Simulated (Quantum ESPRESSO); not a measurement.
# BeCo: crystal structure

BeCo (space group Pm3̄m, No. 221), with a = 2.563 Å. The picture shows the structure after relaxing cell and atoms with PBEsol in Quantum ESPRESSO.

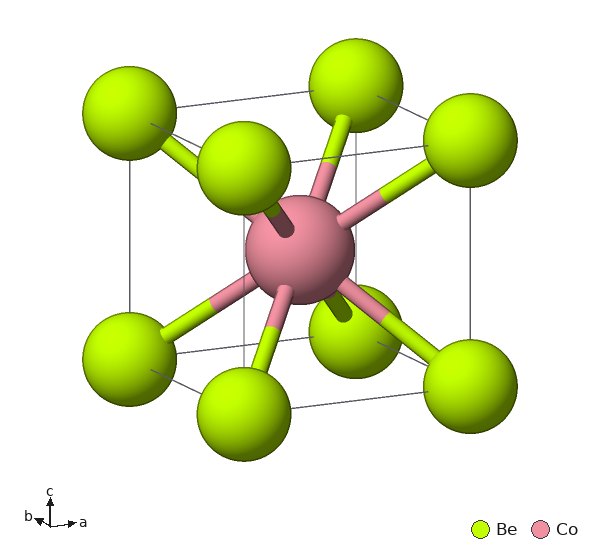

The picture shows more atoms than one cell owns: a corner is shared by eight cells, an edge by four and a face by two. That gives:

| element | place | drawn | share of each | atoms |
| --- | --- | --- | --- | --- |
| Be | at a corner | 8 | 1/8 | 1 |
| Co | inside | 1 | 1 | 1 |

So the cell holds 1 Be and 1 Co, which is one formula unit of BeCo.

Its volume is 16.84 Å³ and the atoms in it weigh 67.95 u, so the density is 67.95 × 1.6605 / 16.84 = 6.70 g/cm³.

Run time: 25 s on 4 MPI ranks of Intel Xeon Platinum 8559C (Emerald Rapids), shared host (Quantum ESPRESSO's pw.x, cell relaxation, PBEsol, spin-polarised, BeCo, 2 atoms, k-mesh 12×12×12, cutoff 612.3 eV).

[This study's Quantum ESPRESSO runs used version 7.5.]
